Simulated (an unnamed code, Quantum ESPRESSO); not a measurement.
## Lattice dynamics of BP (F-43m) in two programs

Wanted: phonon bands, density of states and zone-centre response of BP (F-43m).

Method: DFT LDA, scalar-relativistic, plane waves, PseudoDojo norm-conserving pseudopotentials, in Quantum ESPRESSO 7.5.

**Measured values to reproduce.**

“Thermal expansion coefficients of high thermal conducting BAs and BP materials” (2019, arxiv:1906.04101) reports for BP, zinc blende, by single-crystal XRD (Mo K-alpha) (metal-flux-grown single crystal, 100 K): lattice constant a (cubic a at 100 K) 4.5383 ± 0.0008 Å.

“Boron phosphide under pressure: in situ study by Raman scattering and X-ray diffraction” (2015, arxiv:1505.05714) reports for BP, zinc blende, by Raman scattering, 514.5 nm, backscattering (synthetic BP; powder or crystal not specified, 300 K): Raman mode (TO at Gamma (T2), ambient spectrum) 794 cm⁻¹ [very weak band; the pressure fit in the same paper quotes about 797 cm-1].

Report form: the programs' logs are mostly left out.

### 1. Starting point

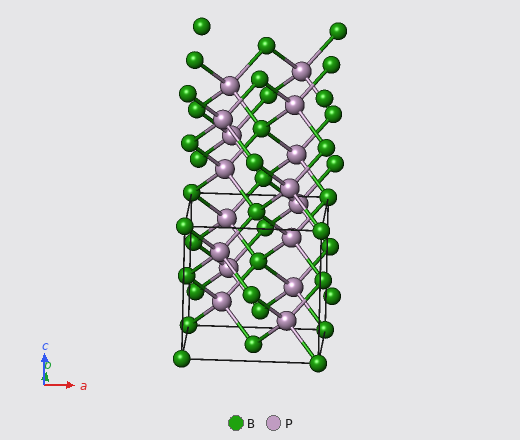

The cell as given, slightly off an axis (boron green, phosphorus pink). 1×2×2 cells are drawn. This picture shows the conventional cell, with its axes. Bonds to atoms that aren't drawn are left out. Some periodic images of atoms are drawn too.

As a file:

```cif
data_structure
_symmetry_space_group_name_H-M 'F-43m'
_symmetry_Int_Tables_number 216
_cell_length_a 4.5380
_cell_length_b 4.5380
_cell_length_c 4.5380
_cell_angle_alpha 90.000
_cell_angle_beta 90.000
_cell_angle_gamma 90.000
_cell_volume 93.45
loop_
_atom_site_label
_atom_site_type_symbol
_atom_site_symmetry_multiplicity
_atom_site_Wyckoff_symbol
_atom_site_fract_x
_atom_site_fract_y
_atom_site_fract_z
_atom_site_occupancy
B1 B 4 a 0.00000 0.00000 0.00000 1
P1 P 4 d 0.25000 0.25000 0.75000 1
```

### 2. A first look

A cheap run with smearing and empty bands tells whether the crystal has a gap, which decides between fixed occupations and smearing later on.

Contents of probe.in:

```
&control
   calculation = 'scf'
   prefix = 'x'
   outdir = './tmp'
   pseudo_dir = './pseudo'
   tprnfor = .true.
   tstress = .true.
   verbosity = 'high'
/
&system
   ibrav = 0
   nat = 2
   ntyp = 2
   ecutwfc = 76.0
   occupations = 'smearing'
   smearing = 'gaussian'
   degauss = 0.01
/
&electrons
   conv_thr = 1.0d-07
   mixing_beta = 0.7
   electron_maxstep = 100
/
ATOMIC_SPECIES
 B      10.8100  B.upf
 P      30.9738  P.upf
CELL_PARAMETERS angstrom
    -2.269000000    0.000000000    2.269000000
     0.000000000    2.269000000    2.269000000
    -2.269000000    2.269000000    0.000000000
ATOMIC_POSITIONS crystal
 B      0.000000000   0.000000000   0.000000000
 P      0.250000000   0.250000000   0.250000000
K_POINTS automatic
 6 6 6 0 0 0
```

The run is started by

```bash
$ OMP_NUM_THREADS=1 mpirun -n 2 pw.x -nk 2 -in probe.in > probe.out
```

Elapsed: 2.5 s, on 2 MPI ranks of Arm Neoverse V1, shared host; 4.8 s of CPU time.

Numbers from this step:

| Property | Result |
| --- | --- |
| volume per atom | 11.68 Å³ |
| pressure | -5.465 GPa |
| gap on the k-mesh | 1.315 eV |

A gap of 1.3 eV opens on this mesh, so the crystal is taken as an insulator; the start stands at -5.5 GPa.

### 3. Relaxing the cell and atoms

Frequencies change by per cents with a per cent of volume, so the structure is first brought to rest at this level of theory.

Contents of relax.in:

```
&control
   calculation = 'vc-relax'
   prefix = 'x'
   outdir = './tmp'
   pseudo_dir = './pseudo'
   tprnfor = .true.
   tstress = .true.
   forc_conv_thr = 2.0d-05
   etot_conv_thr = 1.0d-07
   nstep = 40
/
&system
   ibrav = 0
   nat = 2
   ntyp = 2
   ecutwfc = 76.0
   occupations = 'fixed'
   nbnd = 6
/
&electrons
   conv_thr = 1.0d-11
   mixing_beta = 0.7
   electron_maxstep = 100
/
&ions
/
&cell
   press_conv_thr = 0.1
/
ATOMIC_SPECIES
 B      10.8100  B.upf
 P      30.9738  P.upf
CELL_PARAMETERS angstrom
    -2.269000000    0.000000000    2.269000000
     0.000000000    2.269000000    2.269000000
    -2.269000000    2.269000000    0.000000000
ATOMIC_POSITIONS crystal
 B      0.000000000   0.000000000   0.000000000
 P      0.250000000   0.250000000   0.250000000
K_POINTS automatic
 8 8 8 0 0 0
```

The run is started by

```bash
$ OMP_NUM_THREADS=1 mpirun -n 2 pw.x -nk 2 -in relax.in > relax.out
```

Run time: 18 s. Hardware: 2 MPI ranks; 36 s of CPU time.

Step by step:

```tsv
step	energy less that of the first step (eV)	largest force (eV/Å)	pressure (GPa)	volume (Å³)
1	0.0000	0.0000	-5.58	23.36
2	-0.0136	0.0000	-0.93	22.71
3	-0.0139	0.0000	0.04	22.58
4	-0.0139	0.0000	0.00	22.58
5	-0.0137	0.0000	-0.01	22.58
```

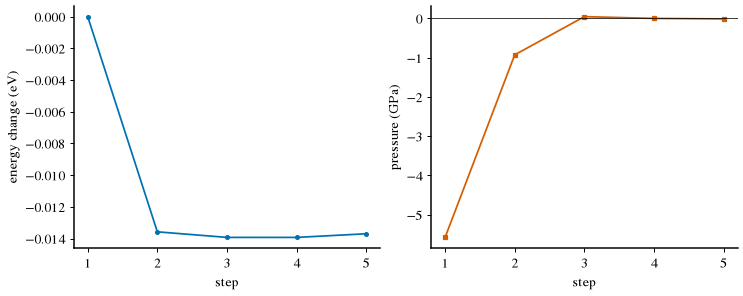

Energy and pressure along the relaxation.

```tsv
conventional cell, symmetrised	before	after	change
a (Å)	4.538	4.487	-1.1 %
b (Å)	4.538	4.487	-1.1 %
c (Å)	4.538	4.487	-1.1 %
volume (Å³/atom)	11.68	11.29	-3.3 %
```

Final coordinates:

```
B P
1.0
    -2.24349    0.00000    2.24349
     0.00000    2.24349    2.24349
    -2.24349    2.24349    0.00000
B P
1 1
Direct
  0.00000 0.00000 0.00000
  0.25000 0.25000 0.25000
```

The last row of the table of steps is pw.x's closing run on a basis chosen anew for the final cell, so its energy can jump.

Numbers from this step:

* volume per atom: 11.29 Å³
* pressure: -0.01400 GPa
* gap on the k-mesh: 1.196 eV

The volume changes by -3.3 % from the cell with which this run began.

### 4. Self-consistent run for the response

Perturbation theory inherits every error of the wavefunctions, so the threshold is set near the limit of the arithmetic. With a gap, occupations are fixed, which also allows the response to an electric field.

Contents of scf.in:

```
&control
   calculation = 'scf'
   prefix = 'x'
   outdir = './tmp'
   pseudo_dir = './pseudo'
   tprnfor = .true.
   tstress = .true.
/
&system
   ibrav = 0
   nat = 2
   ntyp = 2
   ecutwfc = 76.0
   occupations = 'fixed'
   nbnd = 6
/
&electrons
   conv_thr = 1.0d-12
   mixing_beta = 0.7
   electron_maxstep = 100
/
ATOMIC_SPECIES
 B      10.8100  B.upf
 P      30.9738  P.upf
CELL_PARAMETERS angstrom
    -2.243490855    0.000000000    2.243490855
     0.000000000    2.243490855    2.243490855
    -2.243490855    2.243490855    0.000000000
ATOMIC_POSITIONS crystal
 B      0.000000000   0.000000000   0.000000000
 P      0.250000000   0.250000000   0.250000000
K_POINTS automatic
 8 8 8 0 0 0
```

The run is started by

```bash
$ OMP_NUM_THREADS=1 mpirun -n 2 pw.x -nk 2 -in scf.in > scf.out
```

It took 4.9 s on 2 MPI ranks; 9.3 s of CPU time.

The cell stands at -0.014 GPa, close enough for phonons.

### 5. Linear response on the mesh

Linear response treats each wavevector in the unit cell, with no supercell; the 4×4×4 mesh fixes the range of the force constants to be had.

Contents of ph.in:

```
phonons
&inputph
   prefix = 'x'
   outdir = './tmp'
   fildyn = 'x.dyn'
   tr2_ph = 1.0d-18
   epsil = .true.
   ldisp = .true.
   nq1 = 4
   nq2 = 4
   nq3 = 4
/
```

The run is started by

```bash
$ OMP_NUM_THREADS=1 mpirun -n 2 ph.x -nk 2 -in ph.in > ph.out
```

Wall time 33 min (2 MPI ranks).

Read from the output:

```
miss of the charge sum rule                                        : 0.07312 e
largest acoustic frequency at the zone centre before the sum rule  : -0.44 cm⁻¹
highest optical zone-centre mode (no LO-TO term)                   : 821.6 cm⁻¹
lowest optical zone-centre mode                                    : 821.6 cm⁻¹
mean high-frequency dielectric constant                            : 9.461
largest Born charge in size (third of the trace)                   : 0.6774 e
lowest mode on the q mesh (acoustic ones at the zone centre apart) : 178.8 cm⁻¹
```

Frequencies (cm⁻¹) at each irreducible wavevector; negative means imaginary. Frequencies by wavevector:

```tsv
q (fractions)	star	mode 1	mode 2	mode 3	mode 4	mode 5	mode 6
0 0 0	1	-0.44	-0.44	-0.44	821.6	821.6	821.6
0 0 0.25	8	178.8	178.8	352.3	795.3	795.3	811.1
0 0 -0.5	4	223.4	223.4	518	776.2	782.9	782.9
0 0.25 0.25	6	241	241	368.2	766.2	766.2	824.1
0 0.25 -0.5	24	284.4	367.9	465.4	718.6	747.1	805.8
0 0.25 -0.25	12	262.8	358.2	418.9	730.6	758.8	807.9
0 -0.5 -0.5	3	312.4	312.4	537	729.8	729.8	804.3
0.25 -0.5 -0.25	6	370.7	417.9	444.5	684.1	729.7	802.3
```

Born charge (rows field, columns displacement), before the sum rule (e), principal values of the symmetric part by kind of site:

```tsv
atom	atoms with these values	low	middle	high	mean
B1	1	-0.6774	-0.6774	-0.6774	-0.6774
P2	1	0.6042	0.6042	0.6042	0.6042
```

In full for B1:

```
-0.6774  0.0000  0.0000
 0.0000 -0.6774  0.0000
 0.0000  0.0000 -0.6774
```

High-frequency dielectric tensor:

```
9.46 0.00 0.00
0.00 9.46 0.00
0.00 0.00 9.46
```

The acoustic modes at Γ come out as far as 0.4 cm⁻¹ from zero, where they should vanish, a small numerical error; the Born charges miss their sum rule by 0.073 e, too much: mesh or cutoff is short for the field response.

### 6. Fourier transform to real space

The dynamical matrices of the mesh are Fourier-transformed to force constants in real space, after the long-range dipole part is taken out.

Contents of q2r.in:

```
&input
   fildyn = 'x.dyn'
   zasr = 'simple'
   flfrc = 'x.fc'
/
```

The run is started by

```bash
$ q2r.x < q2r.in > q2r.out
```

Run time: 0.49 s. Hardware: 1 thread.

### 7. Dispersion

From the force constants any wavevector is cheap; points of the mesh come back as solved, but for the sum rule and, in polar crystals, the LO-TO term at Γ; the rest is interpolation.

Contents of matdyn.in:

```
&input
   asr = 'simple'
   flfrc = 'x.fc'
   flfrq = 'x.freq'
   flvec = 'x.modes'
   q_in_band_form = .true.
   q_in_cryst_coord = .true.
/
8
  0.0000000   0.0000000   0.0000000  12  ! GAMMA
  0.0000000   0.5000000   0.5000000  12  ! X
 -0.0000000   0.6250000   0.3750000   1  ! U
 -0.3750000   0.3750000  -0.0000000  12  ! K
  0.0000000   0.0000000   0.0000000  12  ! GAMMA
 -0.0000000   0.5000000  -0.0000000  12  ! L
 -0.2500000   0.5000000   0.2500000  12  ! W
  0.0000000   0.5000000   0.5000000   1  ! X
```

The run is started by

```bash
$ matdyn.x -in matdyn.in > matdyn.out
```

Wall time 0.49 s (1 thread).

Read from the output:

* lowest frequency on the path: 0 cm⁻¹

Matdyn.x, sum rule simple. The phonon branches at the labelled points (cm⁻¹):

```tsv
point	branch 1	branch 2	branch 3	branch 4	branch 5	branch 6
Γ	0	0	0	822	822	829
X	312	312	537	730	730	804
U	310	405	480	692	734	809
jump to K	310	405	480	692	734	809
Γ	0	0	0	822	822	829
L	223	223	518	776	783	783
W	371	418	444	684	730	802
X	312	312	537	730	730	804
```

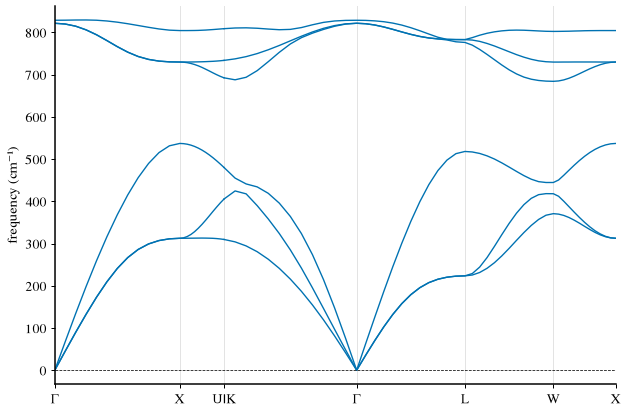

Phonon branches along the path.

All branches are real along the path.

### 8. Density of states

Sums over the zone need many more wavevectors than were solved, so the interpolation is sampled on a dense mesh.

Contents of matdyn.in:

```
&input
   asr = 'simple'
   flfrc = 'x.fc'
   dos = .true.
   fldos = 'x.dos'
   nk1 = 17
   nk2 = 17
   nk3 = 17
   deltaE = 1.0
/
```

The run is started by

```bash
$ matdyn.x -in matdyn.in > matdyn.out
```

Elapsed: 9.6 s, on 1 thread.

This step gave:

```yaml
share_of_modes_beyond_3i_cm_minus1_on_the_dense_interpolated_mesh: 0
zero_point_energy_per_atom: 102.8 meV
heat_capacity_at_300_k: 14.48 J/(mol atoms K)
vibrational_entropy_at_300_k: 9.864 J/(mol atoms K)
```

The phonon density of states has structure finer than the step of the table below, so its rows give means over 50 cm⁻¹, whole bins alone (the curve runs from 0 to 830 cm⁻¹). Peaks (cm⁻¹: height): total 315.0: 0.0163, 735.0: 0.0327, 805.0: 0.118; B 735.0: 0.0271, 805.0: 0.104; P 315.0: 0.0134, 465.0: 0.0135, 735.0: 0.00568, 805.0: 0.0138.

Tetrahedra. The phonon density of states by wavenumber; means over each step; values in 1/cm⁻¹/cell:

```tsv
wavenumber (cm⁻¹)	total	B	P
50	1.1e-4	2.9e-5	7.9e-5
100	5.6e-4	1.4e-4	4.2e-4
150	0.00151	3.7e-4	0.00114
200	0.00403	9.4e-4	0.00309
250	0.00987	0.00214	0.00773
300	0.0133	0.00253	0.0108
350	0.00923	0.00147	0.00775
400	0.00674	9.2e-4	0.00582
450	0.00958	6.7e-4	0.00892
500	0.00491	1.8e-4	0.00473
550	1.1e-4	2.0e-6	1.1e-4
600	0	0	0
650	0	0	0
700	0.00850	0.00793	5.7e-4
750	0.0237	0.0193	0.00440
800	0.0269	0.0226	0.00428
```

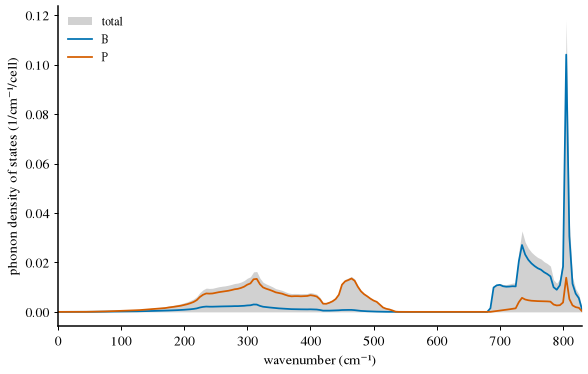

Phonon density of states, plotted against wavenumber.

Harmonic thermodynamic functions per atom, summed over the density of states scaled to three modes an atom; melting is ignored. Thermodynamic functions:

```tsv
T (K)	F_vib (meV/atom)	S (J/mol-atom/K)	C_V (J/mol-atom/K)
0	102.8	0	0
50	102.8	0.097	0.367
100	102.5	1.024	2.909
200	99.55	5.043	9.345
300	91.83	9.864	14.48
400	79.16	14.53	17.83
500	61.88	18.75	19.91
600	40.46	22.5	21.24
700	15.37	25.85	22.13
800	-13	28.84	22.73
900	-44.32	31.55	23.17
1000	-78.31	34.01	23.49
```

At 300 K the heat capacity has reached 58 % of the Dulong-Petit value.

### 9. Zone-centre analysis

A rigid shift of the crystal must cost nothing, but grids and finite bases break this; the acoustic sum rule is imposed before the matrix is diagonalised again. With Born charges the intensities follow, and the static dielectric tensor.

Contents of dynmat.in:

```
&input
   fildyn = 'x.dyn1'
   asr = 'simple'
   fileig = 'dynmat.eig'
   lperm = .true.
/
```

The run is started by

```bash
$ dynmat.x -in dynmat.in > dynmat.out
```

The job ended after 0.48 s (1 thread).

This step gave:

```yaml
mean_static_dielectric_constant: 9.626
```

Unit eigenvectors of the mass-weighted matrix after the sum rule; no LO-TO term. The modes at Γ (shares of kinetic energy by element, %):

```tsv
mode	frequency (cm⁻¹)	symmetry	B %	P %
1	0.0	acoustic	26	74
2	0.0	acoustic	26	74
3	0.0	acoustic	26	74
4	821.6	T2	74	26
5	821.6	T2	74	26
6	821.6	T2	74	26
```

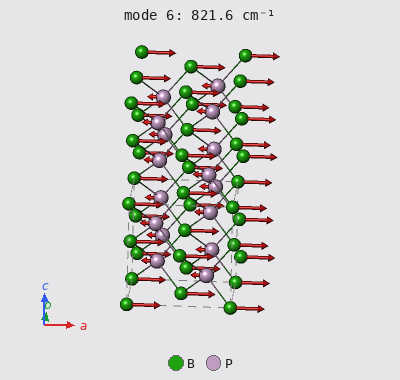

Displacement patterns of mode 6 at Γ; arrows are exaggerated. Bonds to atoms that aren't drawn are left out. 1×2×2 conventional cells are drawn. Some periodic images of atoms are drawn too.

Degenerate modes summed, no LO-TO term. Lines of the infrared spectrum (strongest = 100):

```tsv
position (cm⁻¹)	lines merged	label	IR intensity, relative
822	3	T2	100
```

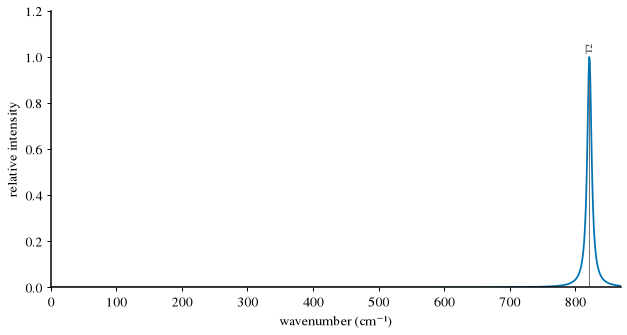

The infrared spectrum, broadened with Lorentzians of width 8 cm⁻¹; bars mark the lines.

Static dielectric tensor (ions relaxed, fixed cell):

```
9.63 0.00 0.00
0.00 9.63 0.00
0.00 0.00 9.63
```

The rule moves no optical mode by more than 0.1 cm⁻¹.

### 10. Sum rules set otherwise: a sum rule for molecules or wires on a crystal

This rule also removes rotations, which suits molecules and not a crystal; it is tried to see the harm.

Contents of dynmat.in:

```
&input
   fildyn = 'x.dyn1'
   asr = 'zero-dim'
   fileig = 'dynmat.eig'
   lperm = .true.
/
```

The run is started by

```bash
$ dynmat.x -in dynmat.in > dynmat.out
```

Wall time 0.48 s (1 thread).

The program raised no error, yet the settings are not those of a careful run.

The fault: a sum rule for molecules or wires on a crystal; 2 optical modes are projected out to zero frequency, as if they were rotations, and the static dielectric tensor is spoilt.

For a crystal the rule has to be 'simple' or 'crystal'.

Zone-centre frequencies as printed; negative means imaginary. Modes:

```tsv
mode	frequency (cm⁻¹)
1	0
2	0
3	0
4	0
5	0
6	821.6
```

### 11. The LO-TO splitting (1 0 0)

A longitudinal polar mode sets up a macroscopic field that stiffens it; the term hangs on the direction from which q goes to zero.

Contents of dynmat.in:

```
&input
   fildyn = 'x.dyn1'
   asr = 'simple'
   fileig = 'dynmat.eig'
   q(1) = 1.0
   q(2) = 0.0
   q(3) = 0.0
/
```

The run is started by

```bash
$ dynmat.x -in dynmat.in > dynmat.out
```

Run time: 0.48 s. Hardware: 1 thread.

Read from the output:

| Property | Result |
| --- | --- |
| highest mode moved by the LO-TO term | 828.7 cm⁻¹ |

Zone-centre frequencies as printed; negative means imaginary. Modes:

```tsv
mode	frequency (cm⁻¹)
1	0
2	0
3	0
4	821.6
5	821.6
6	828.7
```

The field moves one mode, from 822 to 829 cm⁻¹; the others stay.

### 12. The dispersion under another sum rule (asr all)

The sum rule corrects the force constants themselves, so it can shift branches at any wavevector, low ones most.

Contents of matdyn.in:

```
&input
   asr = 'all'
   flfrc = 'x.fc'
   flfrq = 'x.freq'
   flvec = 'x.modes'
   q_in_band_form = .true.
   q_in_cryst_coord = .true.
/
8
  0.0000000   0.0000000   0.0000000   8  ! GAMMA
  0.0000000   0.5000000   0.5000000   8  ! X
 -0.0000000   0.6250000   0.3750000   1  ! U
 -0.3750000   0.3750000  -0.0000000   8  ! K
  0.0000000   0.0000000   0.0000000   8  ! GAMMA
 -0.0000000   0.5000000  -0.0000000   8  ! L
 -0.2500000   0.5000000   0.2500000   8  ! W
  0.0000000   0.5000000   0.5000000   1  ! X
```

The run is started by

```bash
$ matdyn.x -in matdyn.in > matdyn.out
```

It took 0.51 s on 1 thread.

At the labelled points the branches move by no more than 0.1 cm⁻¹. The log warns that this rule wants the long-range part of the force constants stored apart (write_lr, read_lr) in a polar crystal, which was not done.

### 13. A changed mass

Force constants don't depend on the masses, so an isotope effect costs no new response.

Contents of matdyn.in:

```
&input
   asr = 'simple'
   flfrc = 'x.fc'
   flfrq = 'x.freq'
   flvec = 'x.modes'
   q_in_band_form = .true.
   q_in_cryst_coord = .true.
   amass(1) = 21.62
   amass(2) = 30.974
/
8
  0.0000000   0.0000000   0.0000000   8  ! GAMMA
  0.0000000   0.5000000   0.5000000   8  ! X
 -0.0000000   0.6250000   0.3750000   1  ! U
 -0.3750000   0.3750000  -0.0000000   8  ! K
  0.0000000   0.0000000   0.0000000   8  ! GAMMA
 -0.0000000   0.5000000  -0.0000000   8  ! L
 -0.2500000   0.5000000   0.2500000   8  ! W
  0.0000000   0.5000000   0.5000000   1  ! X
```

The run is started by

```bash
$ matdyn.x -in matdyn.in > matdyn.out
```

Wall time 0.49 s (1 thread).

(Continued in part 2 of 2.)

[Host names and launcher messages were left out of these logs when they were recorded.]

[Logs are printed without paths, hosts, clocks, repeated set-up lines and the standing remarks that a program may print on its own settings, such as how far it seeks lower states.]

[Hosts, paths, dates, database ids (printed as entryN), source tags and the programs' standing remarks are cut or masked in the printed files.]
